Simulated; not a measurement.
# EuZrF4: a trial structure relaxed

Where does this trial cell of EuZrF4 go when cell and atoms are let free?

Program: an electronic-structure code. Level of theory: DFT PBE, scalar-relativistic, plane waves, PAW. These are calculated values, not measurements.

### Step 1. The starting structure

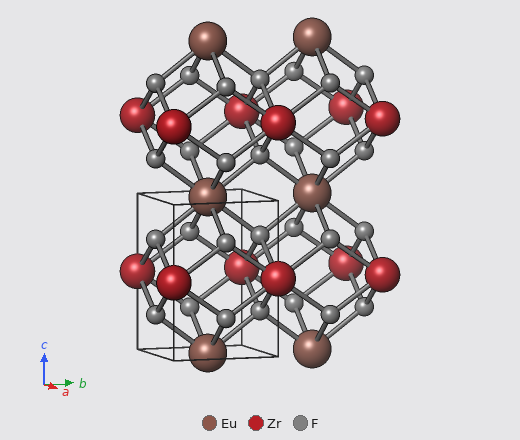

The starting structure, seen slightly off an axis (europium brown, zirconium red, fluorine grey). 1×2×2 cells are drawn. Atoms on the faces are drawn again on the opposite ones.

Coordinates:

```cif
data_structure
_symmetry_space_group_name_H-M 'P 1'
_symmetry_Int_Tables_number 1
_cell_length_a 4.1917
_cell_length_b 4.1917
_cell_length_c 5.9558
_cell_angle_alpha 90.000
_cell_angle_beta 90.000
_cell_angle_gamma 90.000
_cell_volume 104.65
loop_
_atom_site_label
_atom_site_type_symbol
_atom_site_fract_x
_atom_site_fract_y
_atom_site_fract_z
_atom_site_occupancy
Eu1 Eu 0.50000 0.50000 0.00000 1
Zr1 Zr 0.00000 0.00000 0.50000 1
F1 F 0.00000 0.50000 0.25794 1
F2 F 0.50000 0.00000 0.25794 1
F3 F 0.00000 0.50000 0.74206 1
F4 F 0.50000 0.00000 0.74206 1
```

The cell is invented: species swapped into a database cell of BaSrI4 (P4/mmm, No. 123), with Eu on the Ba sites, Zr on the Sr sites and F on the I sites. Its size is a rough estimate.

### Step 2. The guess as it stands, on a coarse mesh

Input file input.yaml:

```yaml
crystal:
  lattice:
    - [4.19170203, 0.0, 0.0]
    - [0.0, 4.19170203, 0.0]
    - [0.0, 0.0, 5.95579605]
  atoms:
    - { symbol: Eu, position: [0.5, 0.5, 0.0], spin: 7.0 }
    - { symbol: Zr, position: [0.0, 0.0, 0.5] }
    - { symbol: F, position: [0.0, 0.5, 0.257945] }
    - { symbol: F, position: [0.5, 0.0, 0.257945] }
    - { symbol: F, position: [0.0, 0.5, 0.742055] }
    - { symbol: F, position: [0.5, 0.0, 0.742055] }
basis:
  ecutwfc: 420
kpoints:
  mp_grid: { grid: [4, 4, 4] }
hamiltonian:
  xc: pbe
scf:
  occupations: { method: gaussian, width: 0.1 }
  lower_state_search: "off"
output:
  forces: true
  stress: true
  eigenvalues: true
  populations: true
magnetization:
  spin_polarized: true
```

Run with:

```
> dft run input.yaml --threads 1 --pin off --max-ram 2560MiB --backend cpu --events-out ev --progress --plain --runs-dir out
```

What it wrote:

```text
Warning: RAYON_NUM_THREADS=1 ignored (pool sized by the plan → 1); use --threads N
Eu: projections on atomic orbitals take those of the free atom [Kr 4d10] 4f7 5s2 5p6 5d0 6s2, of charge +0.00 (hamiltonian.pseudopotentials.projection_atoms); the dataset's partial waves leave at most 1.0e-3 of an orbital's norm unspanned inside its sphere
Engine: dft, aarch64-unknown-linux-gnu
Pseudopotentials: kind: paw
Pseudopotential: Eu, paw, valence charge 17, recommended cutoff 420 eV (normal), Eu.paw
Pseudopotential: Zr, paw, valence charge 12, recommended cutoff 420 eV (normal), Zr.paw
Pseudopotential: F, paw, valence charge 7, recommended cutoff 420 eV (normal), F.paw
Functional definition: PBE
  parameter kappa = 0.804
  parameter beta = 0.06672455060314922
  exchange = pbe_x(kappa = kappa, mu = beta*pi^2/3)
  correlation = pbe_c(beta = beta)
Crystal: 6 atoms, lattice volume = 104.646 Å³
Basis set: ecut = 420 eV, 1999 PW (Γ), exchange–correlation on 60×60×80 points (8 copies of the dense FFT grid, shifted against one another)
Bands: 39, of which v1, the nominal top of the filled ones, is band 29 counted from 1 (28 counted from 0)
Symmetry: 16 space group operations
Space group: P4/mmm (ITA 123), of the structure as read, at distance tolerance 4.7e-5 Å
Magnetic group: BNS 123.339 (UNI 999), of the structure as read, at distance tolerance 4.7e-5 Å
k-points: 18 of 64
Non-local potential: Eu, projectors of the file, l = 0: 3, l = 1: 2, l = 2: 2, l = 3: 3
Non-local potential: Zr, projectors of the file, l = 0: 3, l = 1: 2, l = 2: 2, l = 3: 2
Non-local potential: F, projectors of the file, l = 0: 2, l = 1: 2, l = 2: 1
PAW form: soft (Blöchl's): semilocal exchange-correlation on the pseudo side does not see the compensation charge
PAW one-centre angular grid: Eu, 590 points (default); XC on 64 Gauss nodes
PAW one-centre angular grid: Zr, 590 points (default); XC on 64 Gauss nodes
PAW one-centre angular grid: F, 110 points (default); XC on 64 Gauss nodes
Initial density: superposition of atomic densities (chi_scale 0.1, normalization cell, long waves kept (reshape's long-wave potential 0.35 eV rms))
Starting moments: Σ|m| = 7 μB on 1 of 6 sites
Initial wavefunctions: pseudopotential atomic-orbital guess
Functional: x = pbe(κ = 0.804, μ = 0.2195149727645171), c = pbe(β = 0.06672455060314922)
SCF iter   1: F=—  HF=-16208.526043 eV  |F-HF|=—  |Δ(HF+E_count)|=         —  Δρ=4.62e-1 (↑4.62e-1 ↓2.05e-1)  dr2=7.44e2  dr2_m=2.46e1  M=0.003 μB ∫|m|=0.316 μB  β_m=0.30  ethr=3.10e-3  ⟨swp⟩=5.8  Hψ=4818  notcnv=0
preconditioner: auto → Resta (q_TF=auto, 2.466 Å⁻¹)  ε∞=5.5  [insulator: Δε(μ)=0.312 eV  Ē_g=11.727 eV  σ=0.100 eV  W_gap=0.97  n_scr=28 (ndim 8)  ℏωp=24.9 eV  f_vac=0.009  D(μ)=0.19/eV (n_scr^D=0)  ε∞_Penn≈5.5]
spin=Collinear: Resta preconditioning applied to the charge; magnetization (m = ρ↑ − ρ↓) channel mixes plain (no charge-response kernel on spin).
SCF iter   2: F=—  HF=-16378.895821 eV  |F-HF|=—  |Δ(HF+E_count)|=    1.70e2  Δρ=6.00e-1 (↑3.99e-1 ↓6.00e-1)  dr2=1.09e3  dr2_m=1.20e1  M=0.724 μB ∫|m|=0.732 μB  β_m=0.30  ethr=3.10e-3  ⟨swp⟩=4.9  Hψ=4602  notcnv=0  defer=86
preconditioner: auto → Kerker (q_TF=auto, 2.466 Å⁻¹)  [metal: Δε(μ)=0.010 eV  Ē_g=17.881 eV  σ=0.100 eV  W_gap=0.06  n_scr=28 (ndim 8)  ℏωp=26.4 eV  f_vac=0.023  D(μ)=21.12/eV (n_scr^D=370)]
spin=Collinear: Kerker preconditioning applied to the charge; magnetization (m = ρ↑ − ρ↓) channel mixes plain (no charge-response kernel on spin).
SCF iter   3: F=—  HF=-16196.814123 eV  |F-HF|=—  |Δ(HF+E_count)|=    1.82e2  Δρ=3.15e-1 (↑3.15e-1 ↓5.27e-2)  dr2=9.96e1  dr2_m=2.84e1  M=5.000 μB ∫|m|=5.053 μB  β_m=1.00  ethr=3.10e-3  ⟨swp⟩=5.1  Hψ=3745  notcnv=0  defer=77
SCF iter   4: F=—  HF=-16186.948129 eV  |F-HF|=—  |Δ(HF+E_count)|=    9.87e0  Δρ=1.86e-1 (↑1.86e-1 ↓5.79e-2)  dr2=1.89e1  dr2_m=1.39e1  M=6.048 μB ∫|m|=6.330 μB  β_m=1.00  ethr=3.10e-3  ⟨swp⟩=3.7  Hψ=3269  notcnv=0  defer=58
SCF iter   5: F=—  HF=-16187.198976 eV  |F-HF|=—  |Δ(HF+E_count)|=   2.51e-1  Δρ=2.53e-1 (↑2.53e-1 ↓8.54e-2)  dr2=1.79e2  dr2_m=8.01e0  M=3.387 μB ∫|m|=3.519 μB  β_m=0.30  ethr=3.10e-3  ⟨swp⟩=4.0  Hψ=3291  notcnv=0  defer=45
SCF iter   6: F=—  HF=-16187.059356 eV  |F-HF|=—  |Δ(HF+E_count)|=   1.40e-1  Δρ=1.10e-1 (↑1.10e-1 ↓8.38e-2)  dr2=1.02e0  dr2_m=8.95e0  M=6.610 μB ∫|m|=7.353 μB  β_m=1.00  ethr=3.10e-3  ⟨swp⟩=3.8  Hψ=2875  notcnv=0  defer=36
SCF iter   7: F=—  HF=-16184.776093 eV  |F-HF|=—  |Δ(HF+E_count)|=    2.28e0  Δρ=3.05e-2 (↑3.05e-2 ↓1.35e-2)  dr2=3.04e0  dr2_m=1.82e-1  M=6.250 μB ∫|m|=7.809 μB  β_m=1.00  ethr=1.79e-3  ⟨swp⟩=3.7  Hψ=3293  notcnv=0  defer=62
SCF iter   8: F=—  HF=-16188.341499 eV  |F-HF|=—  |Δ(HF+E_count)|=    3.57e0  Δρ=3.92e-2 (↑3.92e-2 ↓1.56e-2)  dr2=1.83e0  dr2_m=4.23e-1  M=5.222 μB ∫|m|=8.737 μB  β_m=1.00  ethr=1.79e-3  ⟨swp⟩=3.4  Hψ=2868  notcnv=0  defer=67
SCF iter   9: F=—  HF=-16190.133888 eV  |F-HF|=—  |Δ(HF+E_count)|=    1.79e0  Δρ=3.21e-2 (↑3.21e-2 ↓6.62e-3)  dr2=1.40e0  dr2_m=2.06e-1  M=5.085 μB ∫|m|=8.884 μB  β_m=1.00  ethr=1.79e-3  ⟨swp⟩=2.5  Hψ=2912  notcnv=0  defer=69
SCF iter  10: F=—  HF=-16190.653026 eV  |F-HF|=—  |Δ(HF+E_count)|=   5.19e-1  Δρ=2.57e-2 (↑2.57e-2 ↓4.83e-3)  dr2=9.10e-1  dr2_m=1.32e-1  M=5.038 μB ∫|m|=8.930 μB  β_m=1.00  ethr=1.79e-3  ⟨swp⟩=2.8  Hψ=2500  notcnv=0  defer=75
SCF iter  11: F=—  HF=-16190.755820 eV  |F-HF|=—  |Δ(HF+E_count)|=   1.03e-1  Δρ=1.66e-2 (↑1.66e-2 ↓3.11e-3)  dr2=4.66e-1  dr2_m=5.66e-2  M=5.043 μB ∫|m|=8.918 μB  β_m=0.30  ethr=1.60e-3  ⟨swp⟩=3.2  Hψ=2559  notcnv=0  defer=102
Mixer restart at iter 11: flushing history
spin-set hold released at iteration 11 (site moments contracting): the magnetisation degrees of freedom join the quasi-Newton model from the next iteration; the mixer history was flushed
SCF iter  12: F=—  HF=-16190.763315 eV  |F-HF|=—  |Δ(HF+E_count)|=   7.50e-3  Δρ=8.39e-3 (↑8.39e-3 ↓2.39e-3)  dr2=2.04e-1  dr2_m=1.17e-2  M=5.033 μB ∫|m|=8.919 μB  β_m=0.48  ethr=8.18e-4  ⟨swp⟩=4.4  Hψ=2577  notcnv=0  defer=127
SCF iter  13: F=—  HF=-16190.797589 eV  |F-HF|=—  |Δ(HF+E_count)|=   3.43e-2  Δρ=2.41e-3 (↑2.41e-3 ↓1.97e-3)  dr2=5.46e-2  dr2_m=6.02e-4  M=5.030 μB ∫|m|=8.919 μB  β_m=0.55  ethr=3.58e-4  ⟨swp⟩=3.7  Hψ=2432  notcnv=0  defer=127
SCF iter  14: F=—  HF=-16190.802088 eV  |F-HF|=—  |Δ(HF+E_count)|=   4.50e-3  Δρ=6.86e-3 (↑6.86e-3 ↓2.33e-3)  dr2=3.91e-2  dr2_m=1.41e-2  M=4.907 μB ∫|m|=8.909 μB  β_m=0.78  ethr=9.58e-5  ⟨swp⟩=3.0  Hψ=2182  notcnv=0  defer=128
SCF iter  15: F=—  HF=-16190.800503 eV  |F-HF|=—  |Δ(HF+E_count)|=   1.58e-3  Δρ=1.12e-3 (↑1.12e-3 ↓6.35e-4)  dr2=7.14e-3  dr2_m=1.83e-4  M=4.975 μB ∫|m|=8.924 μB  β_m=0.81  ethr=6.86e-5  ⟨swp⟩=3.5  Hψ=2368  notcnv=0  defer=129
SCF iter  16: F=—  HF=-16190.801362 eV  |F-HF|=—  |Δ(HF+E_count)|=   8.59e-4  Δρ=1.55e-3 (↑1.55e-3 ↓5.71e-4)  dr2=6.89e-3  dr2_m=4.70e-4  M=4.979 μB ∫|m|=8.925 μB  β_m=0.90  ethr=1.25e-5  ⟨swp⟩=1.5  Hψ=1405  notcnv=0  defer=128
SCF iter  17: F=—  HF=-16190.801659 eV  |F-HF|=—  |Δ(HF+E_count)|=   2.96e-4  Δρ=1.84e-4 (↑1.84e-4 ↓1.70e-4)  dr2=2.86e-4  dr2_m=3.82e-6  M=4.948 μB ∫|m|=8.923 μB  β_m=0.92  ethr=1.21e-5  ⟨swp⟩=1.4  Hψ=1292  notcnv=0  defer=128
SCF iter  18: F=—  HF=-16190.801828 eV  |F-HF|=—  |Δ(HF+E_count)|=   1.70e-4  Δρ=4.85e-4 (↑4.85e-4 ↓1.90e-4)  dr2=4.65e-4  dr2_m=6.03e-5  M=4.938 μB ∫|m|=8.923 μB  β_m=0.92  ethr=5.02e-7  ⟨swp⟩=2.1  Hψ=1950  notcnv=0  defer=128
SCF iter  19: F=—  HF=-16190.801831 eV  |F-HF|=—  |Δ(HF+E_count)|=   2.43e-6  Δρ=3.95e-4 (↑3.95e-4 ↓1.11e-4)  dr2=2.69e-4  dr2_m=3.78e-5  M=4.940 μB ∫|m|=8.923 μB  β_m=0.83  ethr=5.02e-7  ⟨swp⟩=1.6  Hψ=1394  notcnv=0  defer=128
SCF iter  20: F=—  HF=-16190.801812 eV  |F-HF|=—  |Δ(HF+E_count)|=   1.87e-5  Δρ=1.03e-4 (↑1.03e-4 ↓2.82e-5)  dr2=2.10e-5  dr2_m=2.65e-6  M=4.945 μB ∫|m|=8.923 μB  β_m=0.91  ethr=4.73e-7  ⟨swp⟩=1.2  Hψ=1278  notcnv=0  defer=128
SCF iter  21: F=—  HF=-16190.801776 eV  |F-HF|=—  |Δ(HF+E_count)|=   3.60e-5  Δρ=6.56e-5 (↑6.56e-5 ↓1.53e-5)  dr2=6.58e-6  dr2_m=1.07e-6  M=4.946 μB ∫|m|=8.923 μB  β_m=0.96  ethr=3.68e-8  ⟨swp⟩=1.6  Hψ=1526  notcnv=0  defer=128
SCF iter  22: F=—  HF=-16190.801776 eV  |F-HF|=—  |Δ(HF+E_count)|=   4.92e-8  Δρ=1.87e-5 (↑1.87e-5 ↓6.65e-6)  dr2=6.47e-7  dr2_m=9.00e-8  M=4.947 μB ∫|m|=8.923 μB  β_m=0.98  ethr=1.15e-8  ⟨swp⟩=1.9  Hψ=1435  notcnv=0  defer=128
iter 23 met the thresholds in force, and the SCF goes on: an eigenvalue changes by 0.59 meV, over its tolerance of 0.50 meV (output.eigenvalues, Limitations)
SCF iter  23: F=-16190.801776 eV  HF=-16190.801776 eV  |F-HF|=1.36e-9  |Δ(HF+E_count)|=   4.61e-8  Δρ=2.60e-6 (↑2.60e-6 ↓1.51e-6)  dr2=2.60e-8  dr2_m=1.33e-9  M=4.946 μB ∫|m|=8.923 μB  β_m=0.99  ethr=1.75e-10  ⟨swp⟩=11.5  Hψ=7678  notcnv=0
iter 24 met the thresholds in force, and the SCF goes on: an eigenvalue changes by 1.26 meV, over its tolerance of 0.50 meV (output.eigenvalues, Limitations)
SCF iter  24: F=-16190.801776 eV  HF=-16190.801776 eV  |F-HF|=4.44e-8  |Δ(HF+E_count)|=   1.50e-8  Δρ=5.34e-6 (↑5.34e-6 ↓1.54e-6)  dr2=4.70e-8  dr2_m=7.09e-9  M=4.947 μB ∫|m|=8.923 μB  β_m=1.00  ethr=4.57e-11  ⟨swp⟩=2.5  Hψ=4405  notcnv=0
Mixer restart at iter 24: flushing history
SCF iter  25: F=-16190.801770 eV  HF=-16190.801777 eV  |F-HF|=6.53e-6  |Δ(HF+E_count)|=   5.08e-7  Δρ=6.27e-5 (↑6.27e-5 ↓1.73e-5)  dr2=6.30e-6  dr2_m=9.70e-7  M=4.945 μB ∫|m|=8.923 μB  β_m=1.00  ethr=4.57e-11  ⟨swp⟩=2.9  Hψ=2576  notcnv=0  κ⁻¹=1.0e0(r=1)
SCF iter  26: F=-16190.801776 eV  HF=-16190.801776 eV  |F-HF|=4.18e-11  |Δ(HF+E_count)|=   5.09e-7  Δρ=2.48e-7 (↑1.59e-7 ↓2.48e-7)  dr2=1.92e-10  dr2_m=7.52e-12  M=4.947 μB ∫|m|=8.923 μB  ethr=4.57e-11  ⟨swp⟩=2.8  Hψ=5209  notcnv=0
SCF 1 converged in 26 iterations: F = -16190.801776 eV  dr2 = 1.92e-10
SCF converged after 26 iterations
an eigenvalue changed by more than its tolerance at an iteration that met the thresholds in force, so the SCF went on 2 times, its first undamped step at iteration 24: the last check found none over its tolerance
Magnetization: 4.9465 μB (30.9733 up, 26.0267 down)
Absolute magnetization: 8.9264 μB (∫|ρ↑−ρ↓|, with the PAW one-centre terms)
Spin contamination: 1.9975 ħ² per cell (⟨S²⟩ above its minimum at these occupations)
Per-site moments (μB) at R_I (Å): [(6.7466318300790284, 1.071921571979688), (-1.097044539675527, 1.0493151249985542), (-0.023245275824425107, 1.0493151249985542), (-0.0232452758244246, 1.0493151249985542), (-0.023245275824425052, 1.0493151249985544), (-0.023245275824424785, 1.0493151249985544)]
Free energy (F): -16190.801776 eV
Harris-Foulkes:  -16190.801776 eV  (|F-HF|=4.18e-11)
Internal energy: -16190.792320 eV  (E = F + TS)
E sigma→0 (E₀):  -16190.797048 eV
Entropy (-TS):   -0.009456 eV (-1.576 meV/atom)
Fermi energy:    9.643149 eV
--- Per-component energies (eV) ---
  E_band       = -294.717013
  E_kinetic    = 1501.021760
  E_local      = -5168.204530  (includes V_loc(G=0)·N_el)
  E_nonlocal   = 858.391819
  E_hartree    = 1942.697845
  E_xc         = -655.093541
  E_vxc        = -798.662477  (∫ρ·V_xc dr)
  E_paw        = -10148.594397  (= ΣΔE_a)
  E_vpaw       = -572.667576  (= ΣTr[D̂ρ^β])
  E_aug_tail   = 0.008205  (compensation charges beyond the density's cutoff)
  E_ewald      = -4521.019481
  E_smearing   = -0.009456  (= −TS)
  E_closure    = 0.000000  (closes the sum)
  Σ components = -16190.801776   (vs F -16190.801776, Δ=0.00e0)
--- Forces (eV/Å), atoms counted from 1 ---
  atom   1  Eu     0.00000000     0.00000000     0.00000000
  atom   2  Zr    -0.00000000     0.00000000     0.00000000
  atom   3  F      0.00000000     0.00000000     0.35323417
  atom   4  F      0.00000000     0.00000000     0.35323417
  atom   5  F      0.00000000     0.00000000    -0.35323417
  atom   6  F      0.00000000     0.00000000    -0.35323417
  max |Σ_I F_I| component: 6.31e-30 eV/Å
--- Stress (GPa, compression-positive) ---
       -7.657298       0.000000       0.000000
        0.000000      -7.657298       0.000000
        0.000000       0.000000      -9.383994
  P = ⅓ Tr σ = -8.2329 GPa (-82.329 kbar)
--- Band table (eV; the first three rows and the last of 36) ---
  k-point 0 ↑: bands = ["-40.2303", "-32.1639", "-18.3320", "-18.1314", "-18.1314", "-15.9797", "-15.7706", "-15.7165", "-15.5497", "-11.0050", "-11.0050", "-10.7497", "1.3949", "1.7656", "1.7695", "1.7695", "2.2498", "2.2498", "3.0993", "3.0993", "3.2011", "3.2280", "3.2280", "3.3350", "9.3752", "9.3928", "9.3928", "9.4015", "9.4473", "9.4563", "9.4563", "9.5148", "10.6404", "11.2679", "11.4711", "11.7725", "12.3047", "12.3047", "13.1453"]
  k-point 1 ↑: bands = ["-40.2303", "-32.1639", "-18.3304", "-18.1314", "-18.1314", "-16.0279", "-15.7215", "-15.6942", "-15.5730", "-11.0051", "-11.0051", "-10.7546", "1.6106", "1.8187", "1.8187", "1.9592", "2.1497", "2.1497", "2.8797", "3.0722", "3.1351", "3.1351", "3.2485", "3.2485", "9.3718", "9.3921", "9.3921", "9.4407", "9.4564", "9.4564", "9.5016", "9.8831", "10.7876", "11.5116", "11.5317", "11.6892", "12.3040", "12.3040", "13.0465"]
  k-point 2 ↑: bands = ["-40.2303", "-32.1639", "-18.3288", "-18.1314", "-18.1314", "-16.0641", "-15.6844", "-15.6542", "-15.6141", "-11.0052", "-11.0052", "-10.7595", "1.9467", "1.9467", "1.9768", "1.9768", "2.0877", "2.3036", "2.3734", "2.5926", "3.1628", "3.1628", "3.2717", "3.2717", "9.3685", "9.3916", "9.3916", "9.4371", "9.4565", "9.4565", "9.4910", "10.7950", "10.9811", "11.3301", "11.5999", "11.7921", "12.1984", "12.3035", "12.3035"]
  k-point 17 ↓: bands = ["-41.0965", "-29.0291", "-19.2908", "-19.2908", "-19.1982", "-15.8790", "-15.8790", "-15.6772", "-15.6772", "-8.7519", "-8.6056", "-8.6056", "1.4305", "1.7147", "1.8969", "2.1012", "2.4510", "2.4510", "2.8498", "2.8498", "2.9928", "3.2327", "3.2664", "3.2944", "9.1255", "9.5666", "10.5653", "10.5653", "11.3042", "11.5063", "13.5633", "13.5633", "14.0058", "14.0058", "14.0269", "14.1254", "14.1281", "14.1281", "14.1980"]
--- Löwdin populations: 6 sites ---
  site symbol       q [e]    m [muB]
     0     Eu     16.1105     6.9103
     1     Zr     10.8519    -1.9125
     2      F      7.4797    -0.0125
     3      F      7.4797    -0.0125
     4      F      7.4797    -0.0125
     5      F      7.4797    -0.0125
  spilling = 0.002081 (of n_electrons = 57.000000)
```

It took 45 s on 1 thread of Arm Neoverse N1, shared host; peak memory 0.5 GiB.

Site by site:

```tsv
atom	moment in the atom's sphere (μB)	Löwdin electrons
Eu1	6.75	16.11
Zr2	-1.10	10.85
F3	-0.02	7.48
F4	-0.02	7.48
F5	-0.02	7.48
F6	-0.02	7.48
```

Read-out: pressure -8.2 GPa, largest force 0.35 eV/Å, gap on this mesh none (metal). A cheap, loose relaxation comes first.

(Continued in part 2 of 4.)
